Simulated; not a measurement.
**CH₆NOSbSi: single points with varied inputs**

Aim: run CH₆NOSbSi under a spread of inputs, and see what each costs and gives.

Method: the settings change from run to run; program: unnamed code, Gaussian basis.

## 1. The molecule

The structure was relaxed beforehand with PBE0-D4 in a triple-zeta def2 set. Sb takes a core potential in def2 sets; no spin-orbit term is included.

SMILES `[SiH3]O/C=[N]\[SbH2]`, 11 atoms, charge 0, spin multiplicity 1.

Atoms are counted from 1 here; the program's logs count them from 0.

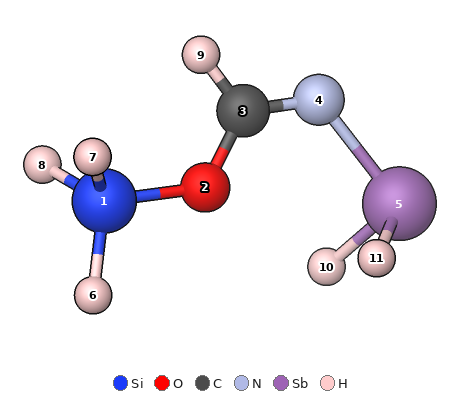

The structure; silicon blue, oxygen red, carbon dark grey, nitrogen light blue, antimony purple, hydrogen pink; atoms are numbered from 1 in the order of the file.

## 2. HSE06/def2-mTZVPP

Set apart from the defaults: atoms shaken by 0.03 Å, D3(BJ) dispersion, relativity set to scalar.

in.yaml reads:

```yaml
crystal:
  periodic: [false, false, false]
  atoms:
    - {symbol: Si, position_ang: [-1.705163, 0.805063, 0.168152]}
    - {symbol: O, position_ang: [-0.221866, 0.069044, 0.004997]}
    - {symbol: C, position_ang: [0.912039, 0.625618, -0.037579]}
    - {symbol: N, position_ang: [2.072782, 0.139344, -0.172358]}
    - {symbol: Sb, position_ang: [2.266850, -1.867025, -0.271858]}
    - {symbol: H, position_ang: [-2.713518, -0.363891, 0.169036]}
    - {symbol: H, position_ang: [-1.794089, 1.543771, 1.492235]}
    - {symbol: H, position_ang: [-1.937653, 1.735819, -0.996061]}
    - {symbol: H, position_ang: [0.877170, 1.811275, -0.003573]}
    - {symbol: H, position_ang: [0.963000, -2.187260, -1.410586]}
    - {symbol: H, position_ang: [1.211377, -2.279049, 0.993035]}
basis:
  gaussian: {orbitals: def2-mTZVPP}
hamiltonian: {xc: {name: HSE06}, dispersion: d3bj, pseudopotentials: {relativity: scalar}}
output: {forces: true}
```

Started as:

```
$ dft run in.yaml --threads 4 --pin off --events-out ev --progress --plain --max-ram 10444MiB
```

Output:

```text
Functional definition: HSE06
  name "HSE06"
  cite "Heyd, Scuseria & Ernzerhof, J. Chem. Phys. 118, 8207 (2003) doi:10.1063/1.1564060"
  cite "Krukau, Vydrov, Izmaylov & Scuseria, J. Chem. Phys. 125, 224106 (2006) doi:10.1063/1.2404663"
  cite "Heyd & Scuseria, J. Chem. Phys. 120, 7274 (2004) doi:10.1063/1.1668634"
  cite "Ernzerhof & Perdew, J. Chem. Phys. 109, 3313 (1998) doi:10.1063/1.476928"
  cite "Perdew, Burke & Ernzerhof, Phys. Rev. Lett. 77, 3865 (1996) doi:10.1103/PhysRevLett.77.3865"
  parent pbe
  parameter a = 0.25
  parameter omega = 0.11/bohr
  # The whole range is PBE's own exchange, as in plane waves. The composition of these papers is wPBEh.
  exchange = pbe_x - a*pbe_x_sr(omega) + a*exact_x_sr(omega)
  correlation = pbe_c
1557 factors; integrals over basis functions are off by at most 1.5e-3 eV
118 factors; integrals over basis functions are off by at most 5.4e-7 eV
mean field evaluation 1: about -19088.2751 eV, gradient 6.5e1 eV
mean field evaluation 2: about -19050.9247 eV, gradient 1.3e2 eV
mean field evaluation 4: about -19095.5883 eV, gradient 2.0e1 eV
mean field evaluation 8: about -19096.4528 eV, gradient 1.0e0 eV
mean field evaluation 16: about -19096.4552 eV, gradient 2.8e-4 eV
mean field -19096.45519912 eV, -701.7817845253 hartree, gradient 5.5e-5 eV, S^2 0.000000; 0 other end points of the search recorded, 0 dependent functions left out
the calculation of the forces begins
reference -19096.45525050 eV, -701.7817864135 hartree; 32, 32 occupied and 128, 128 virtual orbitals, 1557 factors
Total energy: -19096.65773624 eV, -701.7892276275 hartree
Relativity: scalar
Atom 0 at    -1.705163     0.805063     0.168152 Å, force    -1.433342    -0.179983     0.269256 eV/Å
Atom 1 at    -0.221866     0.069044     0.004997 Å, force    -2.778510    -2.156723     0.202919 eV/Å
Atom 2 at     0.912039     0.625618    -0.037579 Å, force     3.892055     4.436827    -0.434811 eV/Å
Atom 3 at     2.072782     0.139344    -0.172358 Å, force    -0.880650     0.680132     0.254350 eV/Å
Atom 4 at     2.266850    -1.867025    -0.271858 Å, force     0.088706    -1.266926    -0.658497 eV/Å
Atom 5 at    -2.713518    -0.363891     0.169036 Å, force     0.731545     0.849624    -0.057335 eV/Å
Atom 6 at    -1.794089     1.543771     1.492235 Å, force     0.135862    -0.255668    -0.597681 eV/Å
Atom 7 at    -1.937653     1.735819    -0.996061 Å, force     0.105735    -0.281547     0.406162 eV/Å
Atom 8 at     0.877170     1.811275    -0.003573 Å, force    -0.044070    -1.907247     0.055357 eV/Å
Atom 9 at     0.963000    -2.187260    -1.410586 Å, force     0.374677     0.113335     0.295387 eV/Å
Atom 10 at     1.211377    -2.279049     0.993035 Å, force    -0.192007    -0.031824     0.264893 eV/Å
Dipole moment:    -0.603390     0.181668     0.073842 e Å
```

Wall time 3.4 s (4 threads, shared host); peak memory 0.48 GiB.

Largest force 5.918 eV/Å, dipole 3.05 D.

## 3. B2GP-PLYP/def2-TZVPD

Set apart from the defaults: charge -1, multiplicity 2.

in.yaml reads:

```yaml
crystal:
  periodic: [false, false, false]
  atoms:
    - {symbol: Si, position_ang: [-1.711082, 0.774272, 0.198134]}
    - {symbol: O, position_ang: [-0.223926, 0.040662, 0.023540]}
    - {symbol: C, position_ang: [0.965654, 0.680269, -0.041995]}
    - {symbol: N, position_ang: [2.086665, 0.142255, -0.171337]}
    - {symbol: Sb, position_ang: [2.266573, -1.910104, -0.308030]}
    - {symbol: H, position_ang: [-2.690622, -0.331342, 0.211485]}
    - {symbol: H, position_ang: [-1.754312, 1.541113, 1.468682]}
    - {symbol: H, position_ang: [-1.960952, 1.695296, -0.939226]}
    - {symbol: H, position_ang: [0.887212, 1.774019, 0.029349]}
    - {symbol: H, position_ang: [0.994369, -2.160410, -1.434000]}
    - {symbol: H, position_ang: [1.205822, -2.303030, 0.983999]}
basis:
  gaussian: {orbitals: def2-TZVPD}
total_charge: -1
magnetization: {spin_polarized: true, initial_magnetization: 1}
hamiltonian: {xc: {name: B2GP-PLYP}}
```

Same command.

Output:

```text
Functional definition: B2GP-PLYP
  name "B2GP-PLYP"
  cite "Karton, Tarnopolsky, Lamère, Schatz & Martin, J. Phys. Chem. A 112, 12868 (2008) doi:10.1021/jp801805p"
  cite "Becke, Phys. Rev. A 38, 3098 (1988) doi:10.1103/PhysRevA.38.3098"
  cite "Lee, Yang & Parr, Phys. Rev. B 37, 785 (1988) doi:10.1103/PhysRevB.37.785"
  parameter a = 0.65
  parameter c = 0.36
  exchange = (1 - a)*b88_x + a*exact_x
  correlation = (1 - c)*lyp_c + c*(mp2_os + mp2_ss)
1949 factors; integrals over basis functions are off by at most 1.1e-3 eV
mean field evaluation 1: about -19056.5162 eV, gradient 2.6e1 eV
mean field evaluation 2: about -19056.6010 eV, gradient 2.6e1 eV
mean field evaluation 4: about -19059.6551 eV, gradient 5.8e0 eV
mean field evaluation 8: about -19059.8465 eV, gradient 6.6e-1 eV
mean field evaluation 16: about -19059.8820 eV, gradient 3.1e-1 eV
mean field evaluation 32: about -19059.9179 eV, gradient 3.5e-5 eV
mean field evaluation 64: about -19059.9277 eV, gradient 2.6e-6 eV
mean field evaluation 96: about -19056.8882 eV, gradient 2.3e1 eV
mean field evaluation 128: about -19059.9144 eV, gradient 7.5e-2 eV
mean field evaluation 160: about -19059.9043 eV, gradient 5.5e-1 eV
a density is far from that of the atoms, so the factors are made again for it
2017 factors; integrals over basis functions are off by at most 9.5e-4 eV
mean field evaluation 192: about -19059.8465 eV, gradient 6.6e-1 eV
mean field evaluation 224: about -19059.2501 eV, gradient 6.6e0 eV
mean field evaluation 256: about -19059.8386 eV, gradient 7.4e-1 eV
mean field evaluation 288: about -19059.9044 eV, gradient 2.5e-1 eV
mean field -19059.92754505 eV, -700.4394179978 hartree, gradient 3.2e-7 eV, S^2 0.750223; 11 other end points of the search recorded, 0 dependent functions left out
12 core orbitals not correlated: weight in the atoms' cores, before any rotation towards them, 1.000 or more for the frozen orbitals, at most 0.000 for the correlated occupied ones
reference -19059.92766694 eV, -700.4394224771 hartree; 21, 20 occupied and 234, 235 virtual orbitals, 2017 factors
second order -33.66427093 eV of doubles, -0.00000000 eV of singles
Total energy: -19072.04680448 eV, -700.8847925669 hartree
```

It took 4.3 min on 4 threads, shared host; peak memory 1.7 GiB.

⟨S²⟩ 0.750.

## 4. wB97/STO-3G

in.yaml: that of step 3 with these lines changed.

```diff
@@ -15,5 +15,4 @@
 basis:
-  gaussian: {orbitals: def2-TZVPD}
-total_charge: -1
-magnetization: {spin_polarized: true, initial_magnetization: 1}
-hamiltonian: {xc: {name: B2GP-PLYP}}
+  gaussian: {orbitals: STO-3G}
+hamiltonian: {xc: {name: wB97}}
+output: {forces: true}
```

The command is unchanged.

Output:

```text
Functional definition: wB97
  name "wB97"
  cite "Chai & Head-Gordon, J. Chem. Phys. 128, 084106 (2008) doi:10.1063/1.2834918"
  cite "Becke, J. Chem. Phys. 107, 8554 (1997) doi:10.1063/1.475007"
  parameter omega = 0.4/bohr
  parameter cx1 = 1.13116
  parameter cx2 = -2.74915
  parameter cx3 = 12.0900
  parameter cx4 = -5.71642
  parameter css1 = -2.55352
  parameter css2 = 11.8926
  parameter css3 = -26.9452
  parameter css4 = 17.0927
  parameter cos1 = 3.99051
  parameter cos2 = -17.0066
  parameter cos3 = 1.07292
  parameter cos4 = 8.88211
  # The coefficients of nought are those of the uniform gas.
  exchange = spin_sum(e_x_unif_sr(omega)*poly(b97_u_x, 1, cx1, cx2, cx3, cx4)) + exact_x_lr(omega)
  correlation = spin_sum(e_c_pw_same_spin*poly(b97_u_same, 1, css1, css2, css3, css4))
      + integral(e_c_pw_opposite_spin*poly(b97_u_opposite, 1, cos1, cos2, cos3, cos4))
673 factors; integrals over basis functions are off by at most 3.3e-5 eV
231 factors; integrals over basis functions are off by at most 5.2e-6 eV
mean field evaluation 1: about -182567.4768 eV, gradient 3.2e1 eV
mean field evaluation 2: about -182568.4445 eV, gradient 3.1e1 eV
mean field evaluation 4: about -182570.7478 eV, gradient 1.6e0 eV
mean field evaluation 8: about -182570.6068 eV, gradient 7.8e-2 eV
mean field -182570.60683629 eV, -6709.3460504317 hartree, gradient 2.4e-5 eV, S^2 0.000000; 0 other end points of the search recorded, 0 dependent functions left out
the calculation of the forces begins
reference -182570.60682874 eV, -6709.3460501543 hartree; 46, 46 occupied and 11, 11 virtual orbitals, 673 factors
Total energy: -182570.60682874 eV, -6709.3460501543 hartree
Atom 0 at    -1.711082     0.774272     0.198134 Å, force    -1.597488     1.297938     0.217302 eV/Å
Atom 1 at    -0.223926     0.040662     0.023540 Å, force    -0.398128    -2.311714    -0.103809 eV/Å
Atom 2 at     0.965654     0.680269    -0.041995 Å, force    -2.119030     1.816777     0.292370 eV/Å
Atom 3 at     2.086665     0.142255    -0.171337 Å, force     3.558164    -1.237531    -0.382325 eV/Å
Atom 4 at     2.266573    -1.910104    -0.308030 Å, force    -1.673835    -0.434965     0.120090 eV/Å
Atom 5 at    -2.690622    -0.331342     0.211485 Å, force     0.619974     0.712794    -0.007452 eV/Å
Atom 6 at    -1.754312     1.541113     1.468682 Å, force    -0.037297    -0.503233    -0.841154 eV/Å
Atom 7 at    -1.960952     1.695296    -0.939226 Å, force     0.100520    -0.606108     0.765613 eV/Å
Atom 8 at     0.887212     1.774019     0.029349 Å, force     0.098182     0.809949     0.039083 eV/Å
Atom 9 at     0.994369    -2.160410    -1.434000 Å, force     0.777882     0.191879     0.559327 eV/Å
Atom 10 at     1.205822    -2.303030     0.983999 Å, force     0.671056     0.264214    -0.659045 eV/Å
Dipole moment:    -0.709197     0.092477     0.067588 e Å
```

It took 1.6 s on 4 threads, shared host.

Largest force 3.787 eV/Å, dipole 3.45 D.

## 5. wB97X-V/def2-mTZVPP

Options: high accuracy.

in.yaml: that of step 4 with these lines changed.

```diff
@@ -15,4 +15,5 @@
 basis:
-  gaussian: {orbitals: STO-3G}
-hamiltonian: {xc: {name: wB97}}
+  gaussian: {orbitals: def2-mTZVPP}
+hamiltonian: {xc: {name: wB97X-V}}
+accuracy: high
 output: {forces: true}
```

Same command.

Output:

```text
Functional definition: wB97X-V
  name "wB97X-V"
  cite "Mardirossian & Head-Gordon, Phys. Chem. Chem. Phys. 16, 9904 (2014) doi:10.1039/C3CP54374A"
  cite "Becke, J. Chem. Phys. 107, 8554 (1997) doi:10.1063/1.475007"
  cite "Vydrov & Van Voorhis, J. Chem. Phys. 133, 244103 (2010) doi:10.1063/1.3521275"
  parameter omega = 0.3/bohr
  parameter cx = 0.167
  parameter cx1 = 0.603
  parameter cx2 = 1.194
  parameter css0 = 0.556
  parameter css1 = -0.257
  parameter cos0 = 1.219
  parameter cos1 = -1.850
  parameter b = 6.0
  parameter c = 0.01
  exchange = spin_sum(e_x_unif_sr(omega)*poly(b97_u_x, 1 - cx, cx1, cx2)) + cx*exact_x_sr(omega) + exact_x_lr(omega)
  correlation = spin_sum(e_c_pw_same_spin*poly(b97_u_same, css0, css1))
      + integral(e_c_pw_opposite_spin*poly(b97_u_opposite, cos0, cos1)) + vv10(b, c)
3427 factors; integrals over basis functions are off by at most 2.2e-8 eV
568 factors; integrals over basis functions are off by at most 2.0e-9 eV
mean field evaluation 1: about -19079.4814 eV, gradient 5.6e1 eV
mean field evaluation 2: about -19078.2180 eV, gradient 6.1e1 eV
mean field evaluation 4: about -19085.1228 eV, gradient 3.7e0 eV
mean field evaluation 8: about -19085.3095 eV, gradient 1.8e-1 eV
mean field evaluation 16: about -19085.3097 eV, gradient 1.1e-4 eV
mean field -19085.30969974 eV, -701.3721949779 hartree, gradient 4.3e-8 eV, S^2 0.000000; 0 other end points of the search recorded, 0 dependent functions left out
the calculation of the forces begins
reference -19085.30969950 eV, -701.3721949690 hartree; 32, 32 occupied and 128, 128 virtual orbitals, 3427 factors
Total energy: -19085.30969950 eV, -701.3721949690 hartree
Atom 0 at    -1.711082     0.774272     0.198134 Å, force    -0.308842     0.124581     0.034779 eV/Å
Atom 1 at    -0.223926     0.040662     0.023540 Å, force    -0.108906    -0.312824    -0.009138 eV/Å
Atom 2 at     0.965654     0.680269    -0.041995 Å, force     0.190984     0.324685     0.001800 eV/Å
Atom 3 at     2.086665     0.142255    -0.171337 Å, force     0.161486    -0.028456    -0.015029 eV/Å
Atom 4 at     2.266573    -1.910104    -0.308030 Å, force    -0.185862    -0.200340     0.003907 eV/Å
Atom 5 at    -2.690622    -0.331342     0.211485 Å, force     0.022330     0.033066     0.000129 eV/Å
Atom 6 at    -1.754312     1.541113     1.468682 Å, force     0.012237    -0.026120    -0.039294 eV/Å
Atom 7 at    -1.960952     1.695296    -0.939226 Å, force     0.018842    -0.030952     0.033123 eV/Å
Atom 8 at     0.887212     1.774019     0.029349 Å, force    -0.018311     0.044158     0.004204 eV/Å
Atom 9 at     0.994369    -2.160410    -1.434000 Å, force     0.115368     0.031072     0.074633 eV/Å
Atom 10 at     1.205822    -2.303030     0.983999 Å, force     0.100674     0.041131    -0.089114 eV/Å
Dipole moment:    -0.480024     0.088961     0.047269 e Å
```

Run time: 31 s. Hardware: 4 threads, shared host; peak memory 1.2 GiB.

Largest force 0.377 eV/Å, dipole 2.36 D.

## 6. revPBE/x2c-TZVPPall

in.yaml: that of step 5 with these lines changed.

```diff
@@ -15,5 +15,3 @@
 basis:
-  gaussian: {orbitals: def2-mTZVPP}
-hamiltonian: {xc: {name: wB97X-V}}
-accuracy: high
-output: {forces: true}
+  gaussian: {orbitals: x2c-TZVPPall}
+hamiltonian: {xc: {name: revPBE}}
```

Launched as before.

Output:

```text
Functional definition: revPBE
  name "revPBE"
  cite "Zhang & Yang, Phys. Rev. Lett. 80, 890 (1998) doi:10.1103/PhysRevLett.80.890"
  cite "Perdew, Burke & Ernzerhof, Phys. Rev. Lett. 77, 3865 (1996) doi:10.1103/PhysRevLett.77.3865"
  parameter kappa = 1.245
  parameter beta = 0.06672455060314922
  exchange = pbe_x(kappa = kappa, mu = beta*pi^2/3)
  correlation = pbe_c(beta = beta)
1625 factors; their error is unknown
mean field evaluation 1: about -188906.7804 eV, gradient 7.3e1 eV
mean field evaluation 2: about -188804.2929 eV, gradient 1.8e2 eV
mean field evaluation 4: about -188915.5972 eV, gradient 3.2e1 eV
mean field evaluation 8: about -188917.5160 eV, gradient 4.1e-1 eV
mean field evaluation 16: about -188917.4914 eV, gradient 1.3e-3 eV
mean field -188917.49139215 eV, -6942.5897557866 hartree, gradient 7.2e-5 eV, S^2 0.000000; 0 other end points of the search recorded, 0 dependent functions left out
reference -188917.49144953 eV, -6942.5897578955 hartree; 46, 46 occupied and 233, 233 virtual orbitals, 1625 factors
Total energy: -188917.49144953 eV, -6942.5897578955 hartree
Relativity: scalar
```

Run time: 2.4 s. Hardware: 4 threads, shared host; peak memory 0.47 GiB.

## 7. wB97X-V/def2-TZVP

Set apart from the defaults: charge +1, multiplicity 2, high accuracy.

in.yaml: that of step 6 with these lines changed.

```diff
@@ -15,3 +15,7 @@
 basis:
-  gaussian: {orbitals: x2c-TZVPPall}
-hamiltonian: {xc: {name: revPBE}}
+  gaussian: {orbitals: def2-TZVP}
+total_charge: 1
+magnetization: {spin_polarized: true, initial_magnetization: 1}
+hamiltonian: {xc: {name: wB97X-V}}
+accuracy: high
+output: {forces: true}
```

The command is unchanged.

Output:

```text
Functional definition: wB97X-V
  name "wB97X-V"
  cite "Mardirossian & Head-Gordon, Phys. Chem. Chem. Phys. 16, 9904 (2014) doi:10.1039/C3CP54374A"
  cite "Becke, J. Chem. Phys. 107, 8554 (1997) doi:10.1063/1.475007"
  cite "Vydrov & Van Voorhis, J. Chem. Phys. 133, 244103 (2010) doi:10.1063/1.3521275"
  parameter omega = 0.3/bohr
  parameter cx = 0.167
  parameter cx1 = 0.603
  parameter cx2 = 1.194
  parameter css0 = 0.556
  parameter css1 = -0.257
  parameter cos0 = 1.219
  parameter cos1 = -1.850
  parameter b = 6.0
  parameter c = 0.01
  exchange = spin_sum(e_x_unif_sr(omega)*poly(b97_u_x, 1 - cx, cx1, cx2)) + cx*exact_x_sr(omega) + exact_x_lr(omega)
  correlation = spin_sum(e_c_pw_same_spin*poly(b97_u_same, css0, css1))
      + integral(e_c_pw_opposite_spin*poly(b97_u_opposite, cos0, cos1)) + vv10(b, c)
4162 factors; integrals over basis functions are off by at most 2.4e-8 eV
576 factors; integrals over basis functions are off by at most 2.7e-9 eV
mean field evaluation 1: about -19064.0248 eV, gradient 5.6e1 eV
mean field evaluation 2: about -19047.5819 eV, gradient 8.1e1 eV
mean field evaluation 4: about -19076.0612 eV, gradient 8.4e0 eV
mean field evaluation 8: about -19076.4716 eV, gradient 6.9e-1 eV
mean field evaluation 16: about -19076.4766 eV, gradient 5.0e-2 eV
mean field evaluation 32: about -19076.5703 eV, gradient 4.2e-8 eV
mean field -19076.57028753 eV, -701.0510275029 hartree, gradient 2.1e-8 eV, S^2 0.762333; 4 other end points of the search recorded, 0 dependent functions left out
the calculation of the forces begins
reference -19076.57028729 eV, -701.0510274941 hartree; 32, 31 occupied and 184, 185 virtual orbitals, 4162 factors
Total energy: -19076.57028729 eV, -701.0510274941 hartree
Atom 0 at    -1.711082     0.774272     0.198134 Å, force    -2.294117     0.951468     0.258783 eV/Å
Atom 1 at    -0.223926     0.040662     0.023540 Å, force     3.601551    -0.212164    -0.326678 eV/Å
Atom 2 at     0.965654     0.680269    -0.041995 Å, force    -2.563330     1.655714     0.319257 eV/Å
Atom 3 at     2.086665     0.142255    -0.171337 Å, force    -1.512109    -0.965336     0.075464 eV/Å
Atom 4 at     2.266573    -1.910104    -0.308030 Å, force     1.278988    -2.378295    -0.251936 eV/Å
Atom 5 at    -2.690622    -0.331342     0.211485 Å, force     0.267346    -0.038238    -0.025663 eV/Å
Atom 6 at    -1.754312     1.541113     1.468682 Å, force     0.271951    -0.134493    -0.089308 eV/Å
Atom 7 at    -1.960952     1.695296    -0.939226 Å, force     0.282288    -0.141686     0.023887 eV/Å
Atom 8 at     0.887212     1.774019     0.029349 Å, force     0.327078     0.100736    -0.022601 eV/Å
Atom 9 at     0.994369    -2.160410    -1.434000 Å, force     0.172061     0.579928     0.039803 eV/Å
Atom 10 at     1.205822    -2.303030     0.983999 Å, force     0.168293     0.582366    -0.001007 eV/Å
Dipole moment:    -0.299184     0.588420     0.060888 e Å
```

It took 85 s on 4 threads, shared host; peak memory 2.5 GiB.

Largest force 3.623 eV/Å, ⟨S²⟩ 0.762.

(Part 1 of 2 ends here.)
